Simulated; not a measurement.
**Zr2TiO6: further runs on a relaxed guess**

Aim: for this structure of Zr2TiO6, see whether it has a gap, which orbitals make up the states near it and how charge is shared, tighten the relaxation, test it by its phonons and locate the band edges and the effective masses.

Program: an electronic-structure code. Level of theory: DFT PBE, scalar-relativistic, plane waves, PAW. These are calculated values, not measurements.

1 further run of the same task is left out (set aside as unsound or not needed).

## Step 1: The starting structure

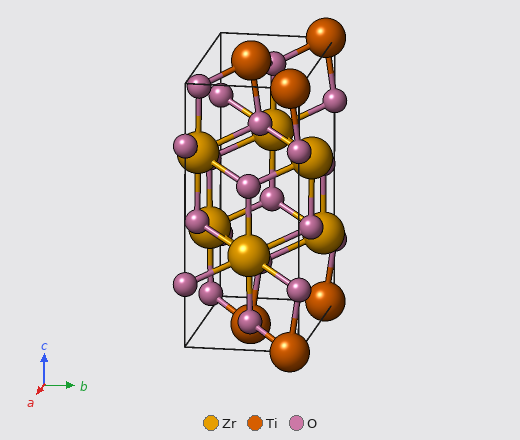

Start, viewed slightly off an axis; zirconium amber, titanium orange, oxygen pink. Atoms on the faces are drawn again on the opposite ones. The cell drawn here is the conventional one.

Coordinates:

```
CELL_PARAMETERS angstrom
3.08920 -1.82185 0.00012
3.08920 1.82185 0.00012
-0.09744 0.00000 8.57383
ATOMIC_POSITIONS crystal
Zr 0.65732 0.67674 0.67459
Zr 0.32326 0.34268 0.32541
Ti 0.07702 0.92298 0.00000
O 0.65141 0.69025 0.92634
O 0.32767 0.33664 0.58785
O 0.99557 0.00109 0.23703
O 0.99891 0.00443 0.76297
O 0.66336 0.67233 0.41215
O 0.30975 0.34859 0.07366
```

It is the end of an earlier relaxation with the same method, from a generated guess; it is a trial structure. At a tolerance of 0.02 Å it has space group C2 (No. 5); it has 10.72 Å³/atom, an uncorrected energy of -3.14 eV/atom over the elements.

## Step 2: Static run: bands, density of states and charges

Contents of input.yaml:

```yaml
crystal:
  lattice:
    - [3.0891957354, -1.8218475349, 0.0001182275]
    - [3.0891957354, 1.8218475349, 0.0001182275]
    - [-0.0974369917, 0.0, 8.5738253099]
  atoms:
    - { symbol: Zr, position: [0.6573158336, 0.6767362269, 0.6745895338] }
    - { symbol: Zr, position: [0.3232637731, 0.3426841664, 0.3254104662] }
    - { symbol: Ti, position: [0.0770151697, 0.9229848303, 0.0] }
    - { symbol: O, position: [0.6514057235, 0.6902515128, 0.9263401223] }
    - { symbol: O, position: [0.3276680858, 0.3366435434, 0.5878480491] }
    - { symbol: O, position: [0.9955728165, 0.0010896553, 0.2370348636] }
    - { symbol: O, position: [0.9989103447, 0.0044271835, 0.7629651364] }
    - { symbol: O, position: [0.6633564566, 0.6723319142, 0.4121519509] }
    - { symbol: O, position: [0.3097484872, 0.3485942765, 0.0736598777] }
basis:
  ecutwfc: 420
kpoints:
  mp_grid: { grid: [10, 10, 4] }
  band_path:
    path:
      - [[0.0, 0.0, 0.0], [-0.33696188, 0.33696188, 0.0]]
      - [[-0.66303812, -0.33696188, 0.0], [-0.5, -0.5, 0.0], [0.0, 0.0, 0.0], [-0.5, -0.5, 0.5], [-0.66374779, -0.33625221, 0.5]]
      - [[-0.33625221, 0.33625221, 0.5], [0.0, 0.0, 0.5], [0.0, 0.0, 0.0]]
      - [[-0.5, 0.0, 0.5], [0.0, 0.0, 0.0], [-0.5, 0.0, 0.0]]
    npoints: 14
hamiltonian:
  xc: pbe
scf:
  occupations: { method: gaussian, width: 0.02 }
  n_extra_bands: 22
output:
  forces: true
  stress: true
  eigenvalues: true
  populations: true
  dos: { projected: true, de: 0.02, nscf_kmesh: { grid: [15, 15, 6] } }
  bader: true
  write_density: true
  write_potential: true
  elf: true
  volumetric_format: npy
```

Command:

```sh
$ dft run input.yaml --threads 1 --pin off --max-ram 2560MiB --backend cpu --events-out ev --progress --plain --runs-dir out
```

What it wrote:

```text
Warning: RAYON_NUM_THREADS=1 ignored (pool sized by the plan → 1); use --threads N
scf.n_extra_bands = 22 over 36 filled bands (N_el = 72.0): the run solves 58 bands
Engine: dft, aarch64-unknown-linux-gnu
Pseudopotentials: kind: paw
Pseudopotential: Zr, paw, valence charge 12, recommended cutoff 420 eV (normal), Zr.paw
Pseudopotential: Ti, paw, valence charge 12, recommended cutoff 420 eV (normal), Ti.paw
Pseudopotential: O, paw, valence charge 6, recommended cutoff 420 eV (normal), O.paw
Functional definition: PBE
  parameter kappa = 0.804
  parameter beta = 0.06672455060314922
  exchange = pbe_x(kappa = kappa, mu = beta*pi^2/3)
  correlation = pbe_c(beta = beta)
Crystal: 9 atoms, lattice volume = 96.508 Å³
Basis set: ecut = 420 eV, 1863 PW (Γ), exchange–correlation on 48×48×120 points (8 copies of the dense FFT grid, shifted against one another)
Bands: 58, of which v1, the nominal top of the filled ones, is band 36 counted from 1 (35 counted from 0)
Symmetry: 2 space group operations
Space group: C2 (ITA 5), of the structure as read, at distance tolerance 4.6e-5 Å
k-points: 117 of 400 (time reversal used)
Non-local potential: Zr, projectors of the file, l = 0: 3, l = 1: 2, l = 2: 2, l = 3: 2
Non-local potential: Ti, projectors of the file, l = 0: 3, l = 1: 2, l = 2: 3, l = 3: 1
Non-local potential: O, projectors of the file, l = 0: 2, l = 1: 2, l = 2: 1
PAW form: soft (Blöchl's): semilocal exchange-correlation on the pseudo side does not see the compensation charge
PAW one-centre angular grid: Zr, 590 points (default); XC on 64 Gauss nodes
PAW one-centre angular grid: Ti, 590 points (default); XC on 64 Gauss nodes
PAW one-centre angular grid: O, 110 points (default); XC on 64 Gauss nodes
Initial density: superposition of atomic densities (neutral atoms: chi_scale 0, normalization atom), corrected by the library's trained network
Initial wavefunctions: pseudopotential atomic-orbital guess
Functional: x = pbe(κ = 0.804, μ = 0.2195149727645171), c = pbe(β = 0.06672455060314922)
SCF iter   1: F=—  HF=-14285.410364 eV  |F-HF|=—  |Δ(HF+E_count)|=         —  Δρ=4.04e-3  dr2=1.33e-2  ethr=1.77e-3  ⟨swp⟩=5.1  Hψ=25812  notcnv=0  defer=762
preconditioner: auto → Resta (q_TF=auto, 2.598 Å⁻¹)  ε∞=3.7  [insulator: Δε(μ)=2.111 eV  Ē_g=17.902 eV  σ=0.020 eV  W_gap=1.00  n_scr=36 (ndim 8)  ℏωp=29.3 eV  f_vac=0.025  D(μ)=0.00/eV (n_scr^D=0)  ε∞_Penn≈3.7]
SCF iter   2: F=—  HF=-14285.409898 eV  |F-HF|=—  |Δ(HF+E_count)|=   4.66e-4  Δρ=2.28e-3  dr2=2.80e-3  ethr=1.84e-5  ⟨swp⟩=2.2  Hψ=9766  notcnv=0  defer=1521
SCF iter   3: F=—  HF=-14285.410097 eV  |F-HF|=—  |Δ(HF+E_count)|=   1.98e-4  Δρ=1.25e-3  dr2=9.24e-4  ethr=3.88e-6  ⟨swp⟩=2.2  Hψ=8707  notcnv=0  defer=1521
SCF iter   4: F=—  HF=-14285.410283 eV  |F-HF|=—  |Δ(HF+E_count)|=   1.86e-4  Δρ=5.06e-4  dr2=1.84e-4  ethr=1.28e-6  ⟨swp⟩=2.1  Hψ=7415  notcnv=0  defer=1521
SCF iter   5: F=—  HF=-14285.410339 eV  |F-HF|=—  |Δ(HF+E_count)|=   5.59e-5  Δρ=1.41e-4  dr2=1.40e-5  ethr=2.55e-7  ⟨swp⟩=2.0  Hψ=7367  notcnv=0  defer=1521
SCF iter   6: F=—  HF=-14285.410396 eV  |F-HF|=—  |Δ(HF+E_count)|=   5.70e-5  Δρ=5.94e-5  dr2=2.85e-6  ethr=1.94e-8  ⟨swp⟩=2.0  Hψ=9006  notcnv=0  defer=1521
SCF iter   7: F=—  HF=-14285.410399 eV  |F-HF|=—  |Δ(HF+E_count)|=   3.09e-6  Δρ=1.54e-5  dr2=2.29e-7  ethr=3.96e-9  ⟨swp⟩=2.0  Hψ=7584  notcnv=0  defer=1521
SCF iter   8: F=-14285.410399 eV  HF=-14285.410399 eV  |F-HF|=4.25e-9  |Δ(HF+E_count)|=   3.83e-7  Δρ=5.78e-6  dr2=3.15e-8  ethr=1.39e-10  ⟨swp⟩=14.8  Hψ=46426  notcnv=0
SCF 1 converged in 8 iterations: F = -14285.410399 eV  dr2 = 3.15e-8
NSCF: frozen V_eff on 130 k-points
NSCF: frozen V_eff on 368 k-points
SCF converged after 8 iterations
Free energy (F): -14285.410399 eV
Harris-Foulkes:  -14285.410399 eV  (|F-HF|=4.25e-9)
Internal energy: -14285.410399 eV  (E = F + TS)
E sigma→0 (E₀):  -14285.410399 eV
Fermi energy:    12.792676 eV
--- Per-component energies (eV) ---
  E_band       = -296.115603
  E_kinetic    = 1996.239084
  E_local      = -3749.635774  (includes V_loc(G=0)·N_el)
  E_nonlocal   = 441.399406
  E_hartree    = 1315.271518
  E_xc         = -869.984240
  E_vxc        = -1077.327935  (∫ρ·V_xc dr)
  E_paw        = -7898.260118  (= ΣΔE_a)
  E_vpaw       = -537.346035  (= ΣTr[D̂ρ^β])
  E_aug_tail   = 0.014960  (compensation charges beyond the density's cutoff)
  E_ewald      = -5520.455236
  E_smearing   = -0.000000  (= −TS)
  E_closure    = -0.000000  (closes the sum)
  Σ components = -14285.410399   (vs F -14285.410399, Δ=0.00e0)
--- Forces (eV/Å), atoms counted from 1 ---
  atom   1  Zr    -0.00386322    -0.00076896     0.00053312
  atom   2  Zr     0.00386322    -0.00076896    -0.00053312
  atom   3  Ti     0.00000000     0.00037507     0.00000000
  atom   4  O      0.00072929     0.00090563    -0.00046621
  atom   5  O     -0.00134301     0.00003458     0.00020078
  atom   6  O     -0.00380745    -0.00034353     0.00030959
  atom   7  O      0.00380745    -0.00034353    -0.00030959
  atom   8  O      0.00134301     0.00003458    -0.00020078
  atom   9  O     -0.00072929     0.00090563     0.00046621
  max |Σ_I F_I| component: 3.05e-5 eV/Å
--- Stress (GPa, compression-positive) ---
        0.004333       0.000000       0.004543
        0.000000       0.002845       0.000000
        0.004542       0.000000      -0.005774
  P = ⅓ Tr σ = 0.0005 GPa (0.005 kbar)
--- Band table (eV; the first three rows and the last of 117) ---
  k-point 0: bands = ["-45.4526", "-36.7370", "-36.7176", "-21.7061", "-21.6563", "-21.5815", "-15.0637", "-14.7562", "-14.6238", "-14.6192", "-14.5931", "-14.5909", "-6.8554", "-6.0227", "-5.7766", "-4.7949", "-4.7624", "-4.1340", "6.3083", "6.3200", "6.3282", "6.9445", "6.9507", "7.2312", "7.4431", "8.3629", "8.3807", "9.1540", "9.3177", "9.6285", "9.6499", "9.9355", "10.0357", "10.7114", "10.9297", "10.9633", "14.1019", "14.3320", "14.9865", "15.0229", "15.4938", "15.5366", "15.7981", "16.6846", "16.7832", "17.7726", "18.1585", "19.6273", "19.8316", "19.8911", "20.1953", "20.3453", "20.8158", "21.5163", "24.4009", "24.4752", "25.8272", "25.8619"]
  k-point 1: bands = ["-45.4526", "-36.7370", "-36.7176", "-21.7061", "-21.6563", "-21.5815", "-15.0579", "-14.7629", "-14.6237", "-14.6192", "-14.5932", "-14.5909", "-6.7624", "-6.2036", "-5.7460", "-4.7903", "-4.6453", "-4.1993", "6.3102", "6.3791", "6.5389", "6.7827", "6.8231", "7.3009", "7.4978", "7.8769", "8.7341", "9.0096", "9.4252", "9.6148", "9.7821", "10.0483", "10.1438", "10.5851", "10.7768", "10.8782", "14.1522", "14.3581", "15.0117", "15.0547", "15.4112", "15.4420", "15.8207", "16.7217", "16.8416", "17.9817", "18.3526", "19.6544", "19.7997", "19.8676", "20.1663", "20.2984", "20.5419", "21.2456", "24.3910", "24.7926", "26.0198", "26.0884"]
  k-point 2: bands = ["-45.4526", "-36.7371", "-36.7175", "-21.7061", "-21.6563", "-21.5815", "-15.0518", "-14.7698", "-14.6236", "-14.6192", "-14.5933", "-14.5909", "-6.5184", "-6.5096", "-5.7368", "-4.7688", "-4.5069", "-4.3072", "6.4094", "6.4780", "6.5837", "6.6673", "6.8514", "7.1901", "7.5430", "7.6368", "8.8632", "8.9151", "9.4890", "9.6020", "9.9720", "10.2051", "10.2545", "10.4612", "10.5966", "10.7064", "14.1968", "14.3783", "15.1060", "15.1383", "15.2739", "15.2977", "15.8426", "16.7581", "16.8914", "18.3393", "18.4608", "19.7335", "19.7741", "19.9130", "20.0836", "20.1289", "20.2446", "21.0166", "24.4427", "25.0447", "26.3141", "26.5248"]
  k-point 116: bands = ["-45.4451", "-36.6977", "-36.6926", "-21.7121", "-21.6857", "-21.6828", "-15.1961", "-15.1774", "-14.7993", "-14.7571", "-14.7191", "-14.6750", "-5.8209", "-5.4513", "-5.2869", "-4.9480", "-4.8332", "-4.7232", "6.0215", "6.1094", "7.1702", "7.2968", "7.6568", "7.8227", "7.8960", "8.0622", "8.7868", "8.8725", "9.5034", "9.5234", "9.7990", "9.9305", "10.0430", "10.2801", "10.8502", "11.4862", "13.9132", "14.2070", "14.8610", "15.3880", "15.4976", "15.5187", "15.9766", "16.1093", "16.5950", "17.7394", "17.7512", "18.4376", "18.6816", "19.2680", "19.3414", "20.8440", "22.6236", "23.7352", "24.8444", "25.5049", "26.3796", "27.4978"]
--- Löwdin populations: 9 sites ---
  site symbol       q [e]
     0     Zr     10.5224
     1     Zr     10.5224
     2     Ti     10.6225
     3      O      6.6427
     4      O      6.6999
     5      O      6.6802
     6      O      6.6802
     7      O      6.6999
     8      O      6.6427
  spilling = 0.003986 (of n_electrons = 72.000000)
--- Bader charges: 9 sites ---
  site symbol  charge [e]  shift [e]
     0     Zr      2.6274     0.0007
     1     Zr      2.6274     0.0007
     2     Ti      2.2449     0.0026
     3      O     -1.1579     0.0011
     4      O     -1.3183     0.0004
     5      O     -1.2736     0.0001
     6      O     -1.2736     0.0001
     7      O     -1.3183     0.0004
     8      O     -1.1579     0.0011
  estimated error of the sums over rays = 5.8e-4 e
```

Wall time 7 min (1 thread of Arm Neoverse V2, shared host); peak memory 1.2 GiB.

Site by site:

```
atom  Löwdin electrons  Bader charge (e)  Bader volume (Å³)
 Zr1             10.52             +2.63                9.9
 Zr2             10.52             +2.63                9.9
 Ti3             10.62             +2.24                7.5
  O4              6.64             -1.16               11.2
  O5              6.70             -1.32               11.9
  O6              6.68             -1.27               11.5
  O7              6.68             -1.27               11.5
  O8              6.70             -1.32               11.9
  O9              6.64             -1.16               11.2
```

The Löwdin counts miss 0.29 of the 72 electrons, which the atomic orbitals do not span, so they are no charges.

bands.tsv at the labelled points (eV, zero at the valence-band top; the bands nearest the gap):

```tsv
point	band 33	band 34	band 35	band 36	band 37	band 38	band 39	band 40
Γ	-1.69	-1.01	-0.79	-0.76	2.38	2.61	3.26	3.30
C	-1.36	-1.16	-0.74	-0.20	2.40	2.59	3.13	3.37
C2	-1.36	-1.16	-0.74	-0.20	2.40	2.59	3.13	3.37
Y2	-1.85	-1.46	-1.13	0.00	2.15	2.51	3.10	3.47
Γ	-1.69	-1.01	-0.79	-0.76	2.38	2.61	3.26	3.30
M2	-1.68	-1.44	-0.87	-0.24	2.19	2.48	3.14	3.67
D	-1.20	-1.17	-0.96	-0.26	2.42	2.60	3.20	3.81
D2	-1.20	-1.17	-0.96	-0.26	2.42	2.60	3.20	3.81
A	-1.47	-1.26	-1.13	-1.01	2.47	2.66	3.38	3.42
Γ	-1.69	-1.01	-0.79	-0.76	2.38	2.61	3.26	3.30
L2	-1.57	-1.16	-0.96	-0.44	2.15	2.52	3.28	3.58
Γ	-1.69	-1.01	-0.79	-0.76	2.38	2.61	3.26	3.30
V2	-1.70	-1.53	-1.11	-0.17	2.14	2.56	3.20	3.47
```

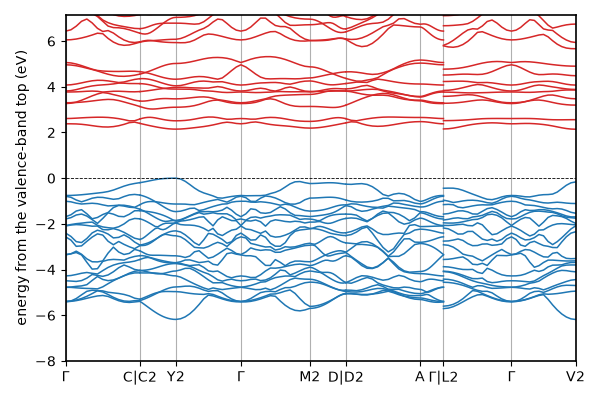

Bands along the path; filled bands blue, empty bands red. Deeper bands lie below the window drawn.

Counts of states by energy window (eV from the valence-band top), total and by projection:

```csv
from,to,total,Zr 4d,Ti 3d,O 2p
-6,-5,3.79,0.73,0.24,2.63
-5,-4,8.39,1.26,0.62,6.19
-4,-3,5.96,0.49,0.32,4.79
-3,-2,5.97,0.41,0.32,4.97
-2,-1,8.46,0.47,0.37,7.37
-1,0,3.35,0.09,0.12,3.06
0,1,0.01,0.00,0.00,0.01
1,2,0.00,0.00,0.00,0.00
2,3,4.00,0.25,3.25,0.42
3,4,7.16,4.36,1.67,0.84
4,5,6.15,2.57,2.13,1.11
5,6,1.80,0.87,0.39,0.30
6,7,5.22,3.30,0.11,0.91
7,8,5.26,3.30,0.06,1.40
```

A further 36 or so states lie below the table's range.

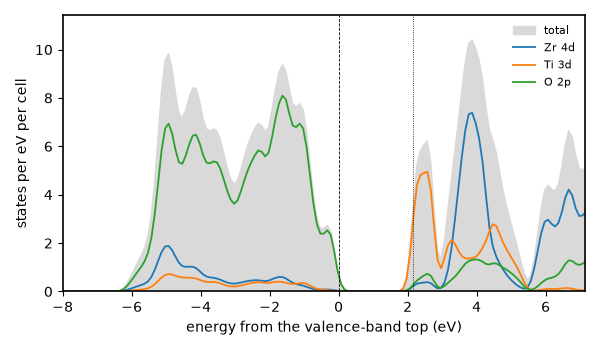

Total and projected density of states, smoothed over about 0.40 eV. The dotted line marks the lowest empty level found on the path.

The maps below are laid out on this run's own conventional cell (a, b, c = 6.178, 3.644, 8.574 Å).

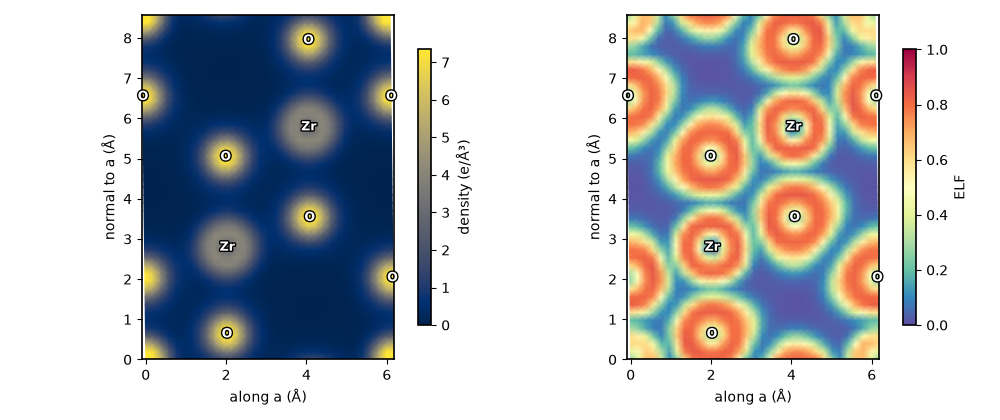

Density (left) and ELF (right) in a lattice plane of the grid's cell (edges 6.18 and 8.57 Å, at 0.003 of the third edge), which holds Zr and O. Only atoms in the plane are labelled; the density scale stops at 7.34 e/Å³. Both are smooth fields of the valence electrons: close to the nuclei they are not physical.

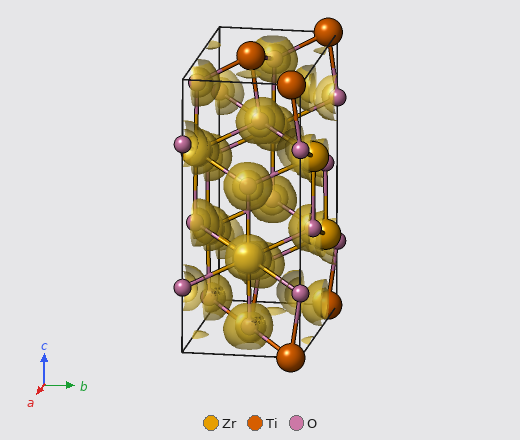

Surface of ELF = 0.79, drawn in one cell.

Outside the cores ELF peaks at 0.85 in the shell around O, 0.6 Å from O.

## Step 3: Tight relaxation for the response runs, on the response runs' mesh and smearing

Contents of input.yaml:

```yaml
crystal:
  lattice:
    - [3.0891957354, -1.8218475349, 0.0001182275]
    - [3.0891957354, 1.8218475349, 0.0001182275]
    - [-0.0974369917, 0.0, 8.5738253099]
  atoms:
    - { symbol: Zr, position: [0.6573158336, 0.6767362269, 0.6745895338] }
    - { symbol: Zr, position: [0.3232637731, 0.3426841664, 0.3254104662] }
    - { symbol: Ti, position: [0.0770151697, 0.9229848303, 0.0] }
    - { symbol: O, position: [0.6514057235, 0.6902515128, 0.9263401223] }
    - { symbol: O, position: [0.3276680858, 0.3366435434, 0.5878480491] }
    - { symbol: O, position: [0.9955728165, 0.0010896553, 0.2370348636] }
    - { symbol: O, position: [0.9989103447, 0.0044271835, 0.7629651364] }
    - { symbol: O, position: [0.6633564566, 0.6723319142, 0.4121519509] }
    - { symbol: O, position: [0.3097484872, 0.3485942765, 0.0736598777] }
basis:
  ecutwfc: 420
kpoints:
  mp_grid: { grid: [10, 10, 4] }
hamiltonian:
  xc: pbe
scf:
  occupations: { method: fixed }
output:
  forces: true
  stress: true
  eigenvalues: true
relax:
  adjacent_minimum: "off"
  f_tol: 0.001
  max_steps: 60
  cell: { stress_tol: 0.01 }
```

Command:

```sh
$ dft run input.yaml --threads 1 --pin off --max-ram 2560MiB --backend cpu --events-out ev --progress --plain --runs-dir out
```

What it wrote, shortened:

```text
Warning: RAYON_NUM_THREADS=1 ignored (pool sized by the plan → 1); use --threads N
[...]
[... 5 set-up lines as earlier in the session ...]
[...]
Crystal: 9 atoms, lattice volume = 96.508 Å³
Basis set: ecut = 420 eV, 1863 PW (Γ), exchange–correlation on 48×48×120 points (8 copies of the dense FFT grid, shifted against one another)
Bands: 45, of which v1, the nominal top of the filled ones, is band 36 counted from 1 (35 counted from 0)
[... 2 set-up lines as earlier in the session ...]
k-points: 117 of 400 (time reversal used)
[...]
  cell:  # Å, volume = 96.5077 Å³
    - [3.0890565787118986, -1.8219414083816747, 0.00010047057464133531]
    - [3.0890565787118986, 1.8219414083816747, 0.00010047057464133531]
    - [-0.09748188309248088, 0.0, 8.573762136827215]
  atoms:
    - { symbol: Zr, position: [0.6572478460736286, 0.6765566817931823, 0.6745867550621376] }
    - { symbol: Zr, position: [0.32344331820681743, 0.3427521539263712, 0.32541324493786244] }
    - { symbol: Ti, position: [0.076997146402707, 0.923002853597293, -1.6940658945086007e-21] }
    - { symbol: O, position: [0.6513630553279812, 0.6903267819750956, 0.9263354840245199] }
    - { symbol: O, position: [0.3276555042486309, 0.336604827850691, 0.5878476484564007] }
    - { symbol: O, position: [0.9955421923038815, 0.0010607620378600656, 0.23704226241707216] }
    - { symbol: O, position: [0.9989392379621396, 0.004457807696118201, 0.762957737582928] }
    - { symbol: O, position: [0.6633951721493088, 0.6723444957513689, 0.41215235154359947] }
    - { symbol: O, position: [0.30967321802490433, 0.3486369446720189, 0.07366451597548025] }
```

It took 5.6 min on 1 thread of Arm Neoverse V2, shared host; peak memory 0.62 GiB.

Relaxation path:

| step | E - E(step 1) (eV/cell) | largest force component (eV/Å) | pressure (GPa) | volume (Å³) |
| --- | --- | --- | --- | --- |
| 1 | 0.0000 | 0.0039 | 0.00 | 96.51 |
| 2 | 0.0000 | 0.0030 | 0.00 | 96.51 |
| 3 | 0.0000 | 0.0023 | 0.00 | 96.51 |
| 4 | 0.0000 | 0.0011 | 0.00 | 96.51 |
| 5 | 0.0000 | 0.0009 | 0.00 | 96.51 |
| 6 | 0.0000 | 0.0009 | 0.00 | 96.51 |

Step 1 is the start. Step 6 repeats the geometry before it on a plane-wave basis chosen anew for that cell, so its energy need not be comparable with the rows above.

Lengths and angles in the start's conventional setting:

|  | before | after | change |
| --- | --- | --- | --- |
| a (Å) | 6.178 | 6.178 | 0.0 % |
| b (Å) | 3.644 | 3.644 | 0.0 % |
| c (Å) | 8.574 | 8.574 | 0.0 % |
| volume (Å³/atom) | 10.72 | 10.72 | 0.0 % |
| shortest distance (Å) | 1.921 | 1.921 | 0.0 % |
| space group (0.01 Å) | C2 | C2 | same |

Forces and stress were held to the start's 2 operations: a distortion of lower symmetry was not tested.

(Part 1 of 2 ends here.)
